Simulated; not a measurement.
# How C (Diamond, Fd-3m) expands on warming, part 2 of 5

How much does C (Diamond) expand with temperature?

Experimental results on record:
- volume expansion coefficient 3.5 1e-6/K and bulk modulus 442 GPa near room temperature (given in “High-Throughput Prediction of Finite-Temperature Properties using the Quasi-Harmonic Approximation”, 2016, arXiv:1603.06924)

DFT LDA, scalar-relativistic, plane waves, PAW (the session's first sound run).

So far. Step 2 (Probe on a coarse mesh): The start is under -13 GPa at this level and looks like an insulator or semiconductor on this mesh.

### 5. Relaxing to small residual forces and stress

The relaxation is repeated with tighter thresholds on force and stress, since phonons are sensitive to what is left; a change of mesh or smearing in the input moves the cell too.

Contents of input.yaml:

```yaml
crystal:
  lattice:
    - [0.0, 1.7658688076, 1.7658688076]
    - [1.7658688076, 0.0, 1.7658688076]
    - [1.7658688076, 1.7658688076, 0.0]
  atoms:
    - { symbol: C, position: [0.0, 0.0, 0.0] }
    - { symbol: C, position: [0.25, 0.25, 0.25] }
kpoints:
  mp_grid: { grid: [12, 12, 12] }
hamiltonian:
  xc: lda
scf:
  occupations: { method: fixed }
  lower_state_search: "off"
output:
  forces: true
  stress: true
  eigenvalues: true
relax:
  adjacent_minimum: "off"
  f_tol: 0.001
  max_steps: 60
  cell: { stress_tol: 0.01 }
```

The run is started by

```
> dft run input.yaml --threads 8 --pin off --max-ram 16384MiB --backend cpu --events-out ev --progress --plain --runs-dir out
```

Numbers of over 12 decimals in the logs are rounded to 6 here.

Log:

```text
[...]
Crystal: 2 atoms, lattice volume = 11.013 Å³
Basis set: ecut = 420 eV, 181 PW (Γ)
Bands: 8, of which v1, the nominal top of the filled ones, is band 4 counted from 1 (3 counted from 0)
Symmetry: 48 space group operations
[...]
k-points: 72 of 1728
[...]
P = ⅓ Tr σ = -0.0062 GPa (-0.062 kbar)
--- Band table (eV; the first three rows and the last of 72) ---
[...]
--- Relaxed structure (1 steps of the walk, 1 accepted, 1 SCFs on fresh bases) ---
[...]
cell:  # Å, volume = 11.0130 Å³
    - [0.0, 1.7658688076, 1.7658688076]
    - [1.7658688076, 0.0, 1.7658688076]
    - [1.7658688076, 1.7658688076, 0.0]
  atoms:
    - { symbol: C, position: [0.0, 0.0, 0.0] }
    - { symbol: C, position: [0.250000, 0.250000, 0.250000] }
[key lines of the parts left out:]
SCF converged after 3 iterations
Free energy (F): -485.985221 eV
Fermi energy:    13.602936 eV
```

It took 0.4 s on 8 threads of Arm Neoverse V2, shared host; peak memory 0.24 GiB; 1.5 s of CPU time.

Little changed from the start: no atom moved by 0.005 Å and no cell edge by 0.1 %.

Numbers from this step:

```yaml
pressure: -0.006242 GPa
```

The residual pressure is -0.0062 GPa, small enough for phonons.

### 6. Phonons on strained cells, functional LDA, q-mesh 3×3×3

The study relaxes the crystal at several strains, solves the phonons on some of them and minimises the free energy at each temperature (static energy, vibrations, the electrons in a metal, and PV under a set pressure); the q-mesh sets how far the force constants reach.

input.yaml, the sections that differ from step 5:

```yaml
output:
  eigenvalues: true
phonons:
  method: dfpt
  qmesh: [3, 3, 3]
  temperatures: { t_max: 1200.0, t_step: 50 }
  thermal_expansion: {}
# crystal, kpoints, hamiltonian, scf: as in step 5
# relax: removed
```

Log:

```text
[...]
Crystal: 2 atoms, lattice volume = 11.013 Å³
Basis set: ecut = 487.2 eV, 283 PW (Γ), exchange–correlation on 36×36×36 points (8 copies of the dense FFT grid, shifted against one another)
Bands: 8, of which v1, the nominal top of the filled ones, is band 4 counted from 1 (3 counted from 0)
Symmetry: 48 space group operations
[...]
k-points: 72 of 1728
[...]
SCF iter   1: F=—  HF=-485.994416 eV  |F-HF|=—  |Δ(HF+E_count)|=         —  Δρ=7.97e-3  dr2=2.44e-3  ethr=1.77e-3  ⟨swp⟩=3.9  Hψ=3438  notcnv=0  defer=112
[...]
SCF iter   6: F=-485.993599 eV  HF=-485.993599 eV  |F-HF|=0.00e0  |Δ(HF+E_count)|=   2.07e-9  Δρ=6.13e-7  dr2=7.06e-12  ethr=1.00e-12  ⟨swp⟩=5.8  Hψ=3540  notcnv=0
SCF 1 converged in 6 iterations: F = -485.993599 eV  dr2 = 7.06e-12
[...]
relax step   1: F+E_penalty+E_count = -485.99359877 eV  Δ(F+E_penalty+E_count) = +0.000e0 eV  max|allowed force component| = 3.701e-17 eV/Å  Δτ_max = 0.0000 Å  (6 SCF iters, accepted)
SCF converged after 6 iterations
Free energy (F): -485.993599 eV
[...]
Internal energy: -485.993599 eV  (E = F + TS)
E sigma→0 (E₀):  -485.993599 eV
Fermi energy:    13.595752 eV
[...]
--- Stress (GPa, compression-positive) ---
        0.073755      -0.000000      -0.000000
        0.000000       0.073755      -0.000000
       -0.000000      -0.000000       0.073755
  P = ⅓ Tr σ = 0.0738 GPa (0.738 kbar)
--- Band table (eV; the first three rows and the last of 72) ---
[...]
── thermal expansion: 3 new cells, 3 in all ──
thermal expansion: relaxation of cell 2
thermal expansion: relaxation of cell 3
── thermal expansion: 2 new cells, 5 in all ──
thermal expansion: relaxation of cell 4
thermal expansion: phonons of cell 4
thermal expansion: relaxation of cell 5
thermal expansion: phonons of cell 5
── thermal expansion: 5 new cells, 10 in all ──
thermal expansion: relaxation of cell 6
thermal expansion: relaxation of cell 7
thermal expansion: relaxation of cell 8
thermal expansion: relaxation of cell 9
thermal expansion: relaxation of cell 10
thermal expansion: phonons of cell 6
thermal expansion: phonons of cell 7
--- Relaxed structure (1 steps of the walk, 1 accepted, 0 SCFs on fresh bases) ---
  F+E_penalty+E_count = -485.99359877 eV   max|allowed force component| = 3.701e-17 eV/Å
  atoms:
    - { symbol: C, position: [0.0, 0.0, 0.0] }
    - { symbol: C, position: [0.250000, 0.250000, 0.250000] }
--- Thermal expansion: 10 cells in 3 rounds, 0 GPa ---
  no lower state was looked for at cell 4: scf.lower_state_search: off
  without vibrations: a 2.49744, b 2.49744, c 2.49744 Å, V 11.0147 Å³, B 467.54 GPa
  at 0 K: a 2.50671, b 2.50671, c 2.50671 Å, V 11.1378 Å³, B 456.30 GPa
  zero-point expansion: a +0.371, b +0.371, c +0.371, V +1.118 %
      T/K        a/Å        b/Å        c/Å       V/Å³ | expansion of a, b, c, V (1e-6/K)   | that of V in the mean from 25 °C | C_P, C_V (J/mol K of the cell) | B_T, B_S (GPa)
     0.00    2.50671    2.50671    2.50671    11.1378 |    0.00    0.00    0.00    0.00 |    0.79 |     0.000     0.000 |   456.30   456.30
   150.00    2.50672    2.50672    2.50672    11.1379 |    0.13    0.13    0.13    0.39 |    1.50 |     2.071     2.071 |   456.26   456.28
   298.15    2.50691    2.50691    2.50691    11.1404 |    1.00    1.00    1.00    3.00 |       - |    12.392    12.384 |   455.57   455.87
   400.00    2.50727    2.50727    2.50727    11.1452 |    1.81    1.81    1.81    5.44 |    4.23 |    20.561    20.525 |   454.41   455.21
   550.00    2.50815    2.50815    2.50815    11.1569 |    2.80    2.80    2.80    8.40 |    5.89 |    29.898    29.780 |   451.98   453.77
   700.00    2.50934    2.50934    2.50934    11.1728 |    3.47    3.47    3.47   10.41 |    7.23 |    36.009    35.780 |   449.08   451.96
   850.00    2.51073    2.51073    2.51073    11.1915 |    3.92    3.92    3.92   11.76 |    8.30 |    39.978    39.625 |   445.93   449.91
  1000.00    2.51227    2.51227    2.51227    11.2120 |    4.23    4.23    4.23   12.70 |    9.16 |    42.643    42.161 |   442.64   447.70
  1150.00    2.51391    2.51391    2.51391    11.2340 |    4.46    4.46    4.46   13.38 |    9.87 |    44.507    43.895 |   439.26   445.38
  1200.00    2.51448    2.51448    2.51448    11.2416 |    4.52    4.52    4.52   13.57 |   10.07 |    45.006    44.350 |   438.12   444.59
  the static fit leaves 0.004 meV an atom of the energies and, of the stresses, 0.003 GPa of each cell's largest along a strain (root mean squares over the cells), whose Pulay part it has at -0.101 GPa
  vibrations' free energy: its fit passes through its cells
  the electrons' free energy at temperature is not in it: every band gap is over 1.24 eV
  free energies summed between the sampled wave vectors
  estimated error of the fitted expansion in any direction: up to 0.024e-6/K, at 1200 K, with few degrees of freedom (an estimate, not a bound: it was exceeded on models of known expansion)
  by sums over the sampled wave vectors an expansion of the volume parts by up to 0.44e-6/K
  by a static energy of one degree less an expansion of the volume parts by up to 0.00e-6/K
  the FFT grids of the static calculations differ: 18 × 18 × 18, 20 × 20 × 20
  band gaps on the cells' k-points are 4.099 to 4.280 eV
```

It took 23 s on 8 threads; peak memory 0.52 GiB; 2.2 min of CPU time.

This step gave:

* pressure: 0.07376 GPa
* gap on the k-mesh: 4.205 eV
* volume expansion coefficient at 298 K: 3.001 1e-6/K
* C_P at 298 K: 6.196 J/mol-atom/K
* entropy at 298 K: 2.422 J/mol-atom/K
* isothermal bulk modulus at 298 K: 455.6 GPa
* Grüneisen parameter at 298 K: 0.7408
* volume at 298 K: 5.570 Å³/atom
* principal linear expansion coefficients at 298 K: 1, 1, 1 1e-6/K

Strained cells of the study; zero-point energy where phonons were solved; the pressures are stresses at a fixed cutoff and can carry an offset from the finite basis. Expansion cells, by row:

```csv
cell,|a| (Å),|b| (Å),|c| (Å),V (Å³/atom),E - E_lowest (meV/atom),"pressure, compression positive (GPa)",gap (eV),zero-point energy (meV/atom)
1,2.497,2.497,2.497,5.506,0.003,-0.028,4.205,-
2,2.517,2.517,2.517,5.64,4.485,-10.73,4.145,-
3,2.478,2.478,2.478,5.376,4.719,11.65,4.265,-
4,2.498,2.498,2.498,5.508,0,-0.17,4.204,183.7
5,2.51,2.51,2.51,5.591,1.828,-6.974,4.166,181
6,2.505,2.505,2.505,5.56,0.735,-4.481,4.18,182
7,2.521,2.521,2.521,5.665,6.341,-12.66,4.133,178.7
8,2.473,2.473,2.473,5.346,7.245,14.59,4.28,-
9,2.485,2.485,2.485,5.426,1.791,7.007,4.242,-
10,2.533,2.533,2.533,5.746,14.1,-18.43,4.099,-
```

Quasi-harmonic; a, b, c are the run's own cell vectors. Expansion, by row:

```csv
T (K),a (Å),b (Å),c (Å),alpha (deg),beta (deg),gamma (deg),cell volume (Å³/cell),alpha_a (1e-6/K),alpha_b (1e-6/K),alpha_c (1e-6/K),alpha_V (1e-6/K),C_P (J/mol-atom/K),C_V (J/mol-atom/K),S (J/mol-atom/K),B_T (GPa),B_S (GPa),Grueneisen,extrapolation,fit error (1e-6/K)
0,2.507,2.507,2.507,60,60,60,11.14,0,0,0,0,0,0,0,456.3,456.3,-,0,0
50,2.507,2.507,2.507,60,60,60,11.14,0,0,0,0.01,0.027,0.027,0.008,456.3,456.3,0.582,0,0
100,2.507,2.507,2.507,60,60,60,11.14,0.03,0.03,0.03,0.1,0.267,0.267,0.079,456.3,456.3,0.565,0,0
150,2.507,2.507,2.507,60,60,60,11.14,0.13,0.13,0.13,0.39,1.035,1.035,0.312,456.3,456.3,0.578,0,0
200,2.507,2.507,2.507,60,60,60,11.14,0.33,0.33,0.33,0.99,2.407,2.407,0.784,456.1,456.2,0.632,0,0
250,2.507,2.507,2.507,60,60,60,11.14,0.64,0.64,0.64,1.91,4.229,4.227,1.511,455.9,456.1,0.692,0,0
298.1,2.507,2.507,2.507,60,60,60,11.14,1,1,1,3,6.196,6.192,2.422,455.6,455.9,0.741,0,0
300,2.507,2.507,2.507,60,60,60,11.14,1.02,1.02,1.02,3.05,6.273,6.269,2.461,455.6,455.9,0.742,0,0
350,2.507,2.507,2.507,60,60,60,11.14,1.42,1.42,1.42,4.26,8.335,8.326,3.583,455.1,455.6,0.78,0,0
400,2.507,2.507,2.507,60,60,60,11.15,1.81,1.81,1.81,5.44,10.28,10.26,4.825,454.4,455.2,0.808,0,0
450,2.508,2.508,2.508,60,60,60,11.15,2.18,2.18,2.18,6.54,12.04,12.01,6.14,453.7,454.8,0.829,0,0.01
500,2.508,2.508,2.508,60,60,60,11.15,2.51,2.51,2.51,7.53,13.6,13.55,7.491,452.9,454.3,0.844,0,0.01
550,2.508,2.508,2.508,60,60,60,11.16,2.8,2.8,2.8,8.4,14.95,14.89,8.851,452,453.8,0.856,0,0.01
600,2.509,2.509,2.509,60,60,60,11.16,3.05,3.05,3.05,9.16,16.12,16.04,10.2,451.1,453.2,0.866,0,0.01
650,2.509,2.509,2.509,60,60,60,11.17,3.28,3.28,3.28,9.83,17.13,17.04,11.54,450.1,452.6,0.873,0,0.01
700,2.509,2.509,2.509,60,60,60,11.17,3.47,3.47,3.47,10.41,18,17.89,12.84,449.1,452,0.879,0,0
750,2.51,2.51,2.51,60,60,60,11.18,3.64,3.64,3.64,10.92,18.76,18.63,14.11,448.1,451.3,0.884,0,0
800,2.51,2.51,2.51,60,60,60,11.19,3.79,3.79,3.79,11.37,19.42,19.26,15.34,447,450.6,0.889,0,0
850,2.511,2.511,2.511,60,60,60,11.19,3.92,3.92,3.92,11.76,19.99,19.81,16.53,445.9,449.9,0.892,0,0
900,2.511,2.511,2.511,60,60,60,11.2,4.04,4.04,4.04,12.11,20.49,20.29,17.69,444.8,449.2,0.895,0,0
950,2.512,2.512,2.512,60,60,60,11.21,4.14,4.14,4.14,12.42,20.93,20.71,18.81,443.8,448.4,0.898,0,0.01
1000,2.512,2.512,2.512,60,60,60,11.21,4.23,4.23,4.23,12.7,21.32,21.08,19.89,442.6,447.7,0.9,0,0.01
1050,2.513,2.513,2.513,60,60,60,11.22,4.32,4.32,4.32,12.95,21.67,21.41,20.94,441.5,446.9,0.902,0,0.01
1100,2.513,2.513,2.513,60,60,60,11.23,4.39,4.39,4.39,13.18,21.98,21.69,21.96,440.4,446.2,0.904,0,0.02
1150,2.514,2.514,2.514,60,60,60,11.23,4.46,4.46,4.46,13.38,22.25,21.95,22.94,439.3,445.4,0.906,0,0.02
1200,2.514,2.514,2.514,60,60,60,11.24,4.52,4.52,4.52,13.57,22.5,22.18,23.89,438.1,444.6,0.908,0,0.02
```

The expansion coefficient by temperature; values in 1e-6/K:

```csv
temperature (K),volume,principal 1
0,0,0
150,0.39,0.13
298,3,1
350,4.26,1.42
500,7.53,2.51
650,9.83,3.28
800,11.4,3.79
900,12.1,4.04
1050,12.9,4.32
1200,13.6,4.52
```

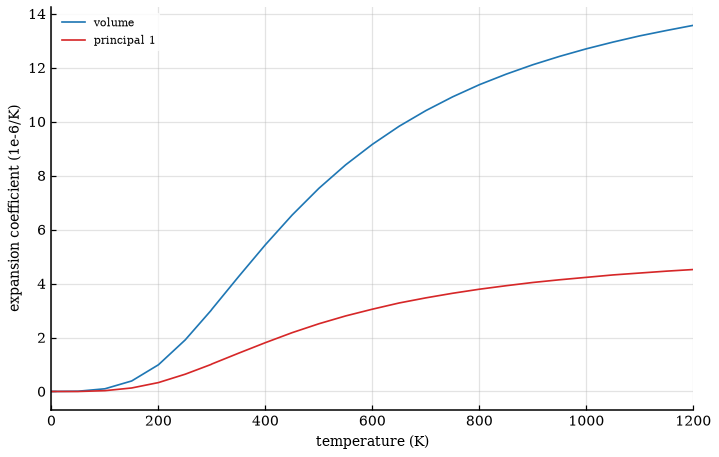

Expansion coefficient, plotted against temperature.

At 298 K the volume expansion is 3.00 × 10⁻⁶/K and B_T is 456 GPa. The q-mesh is coarse, so this is a first estimate. The program raised the cutoff to 487.2 eV by itself: with no cutoff typed, the study takes about 1.16 times the default for its relaxations and scales it with the volume for the phonons.

[end of part 2 of 5]

[Logs are printed without paths, hosts, clocks, repeated set-up lines and the standing remarks that a program may print on its own settings, such as how far it seeks lower states.]

[Hosts, paths, dates, database ids (printed as entryN), source tags and the programs' standing remarks are cut or masked in the printed files.]

[A step with changed settings may run another functional than the one named; its input shows which.]
